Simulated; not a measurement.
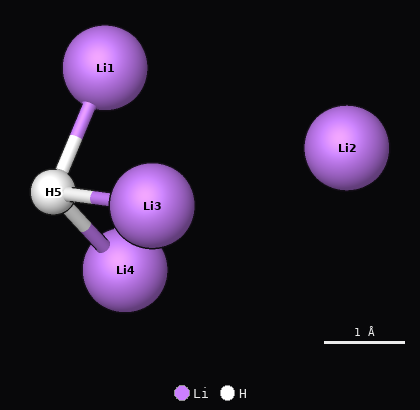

Figure 1. The structure as given in the input (ball-and-stick view, seen at a tilt; atoms are numbered from 1 in the order of the input). Sticks mark near contacts.

# Single-point calculation of Li₄H (charge +1)

- system: Li₄H, charge +1
- method: RKS PBE/def2-mTZVPP

Some settings of this run were made unusual or wrong on purpose. The geometry comes from this level: PBE0-D4/def2-TZVP.

## Input
```yaml
crystal:
  periodic: [false, false, false]
  atoms:
    - {symbol: Li, position_ang: [-0.101724, 1.456941, 0.553700]}
    - {symbol: Li, position_ang: [2.352005, -0.180203, -0.730494]}
    - {symbol: Li, position_ang: [-0.140326, -1.118154, 1.085476]}
    - {symbol: Li, position_ang: [-0.834394, -0.257816, -1.307092]}
    - {symbol: H, position_ang: [-1.275561, 0.099232, 0.398410]}
basis:
  gaussian: {orbitals: def2-mTZVPP, final_grid: {core_spheres: 1, valence_spheres: 1, degree: 3}}
total_charge: 1
hamiltonian: {xc: {name: PBE}}
scf: {lower_state_search: off}
```

Hardware: 4 threads of Arm Neoverse V2, 23 GiB of memory available, shared host.

Run as:
```bash
dft run in.yaml --threads 4 --pin off --events-out ev --progress --plain --max-ram 3916MiB
```

## The program's output
```
Functional definition: PBE
  name "PBE"
  cite "Perdew, Burke & Ernzerhof, Phys. Rev. Lett. 77, 3865 (1996) doi:10.1103/PhysRevLett.77.3865"
  parent pbe
  parameter kappa = 0.804
  parameter beta = 0.06672455060314922
  exchange = pbe_x(kappa = kappa, mu = beta*pi^2/3)
  correlation = pbe_c(beta = beta)
these checks for a lower state are left out or cut short: stability, starts, cluster_reference, orbital_swaps, neighbouring_geometries, increment
590 factors; their error is unknown
mean field evaluation 1: about -824.3585 eV, gradient 2.2e1 eV
mean field evaluation 2: about -825.1424 eV, gradient 1.6e1 eV
mean field evaluation 4: about -826.9997 eV, gradient 3.3e-1 eV
mean field evaluation 8: about -828.4072 eV, gradient 1.4e0 eV
mean field evaluation 16: about -828.9228 eV, gradient 4.4e-1 eV
mean field evaluation 32: about -828.9228 eV, gradient 1.0e-4 eV
mean field -828.92284863 eV, -30.4623528230 hartree, gradient 4.3e-6 eV, S^2 0.000000; 0 other end points of the search recorded, 0 dependent functions left out
reference -828.92290005 eV, -30.4623547129 hartree; 6, 6 occupied and 43, 43 virtual orbitals, 590 factors
Total energy: -828.92290005 eV, -30.4623547129 hartree
Checks for a lower state left out: stability, starts, cluster_reference, orbital_swaps, neighbouring_geometries, increment
```

## Outcome

- outcome: converged
- total energy: −828.9229 eV
- peak memory: 0.12 GiB

## Diagnosis

A setting was made wrong on purpose: grid. The run converged all the same; its numbers are those of the faulty input and shouldn't be used.

Cost: the run behind this (5 atoms in its input) took 0.2 s of wall time on 4 threads of Arm Neoverse V2. The machine was shared with other jobs. The program was a development build.
